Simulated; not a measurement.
# Rb₂FeF₄: which moments are parallel?

Rb₂FeF₄, tetragonal, space group I4/mmm (No. 139). Collinear spins, LDA+U. Red arrows stand for moments up, blue ones for moments down; the arrows' direction in space is only a way to draw them. Other atoms are drawn small. Thin lines mark a cell that repeats in the calculation.

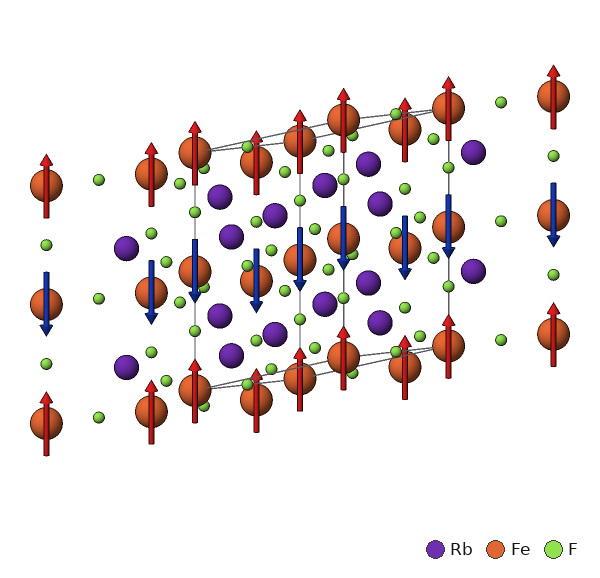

The Fe atoms carry 3.36 μB each, as the program attributes them to the atoms. Counted once each, as many moments point up as down, so the order is antiferromagnetic; the picture shows some atoms more than once. Seen from any one Fe atom, of the 4 Fe at 4.23 Å, 2 are parallel and 2 antiparallel; all four Fe at 5.98 Å are antiparallel. Whether this order is the lowest in energy takes runs of other orders to tell.

Measured cost: 27 s on 4 threads of Intel Xeon Platinum 8581C at 2.10GHz (Emerald Rapids), shared host (SCF, LDA+U, spin-polarised, Rb2FeF4, 14 atoms, k-mesh 8×4×8, cutoff 420 eV).
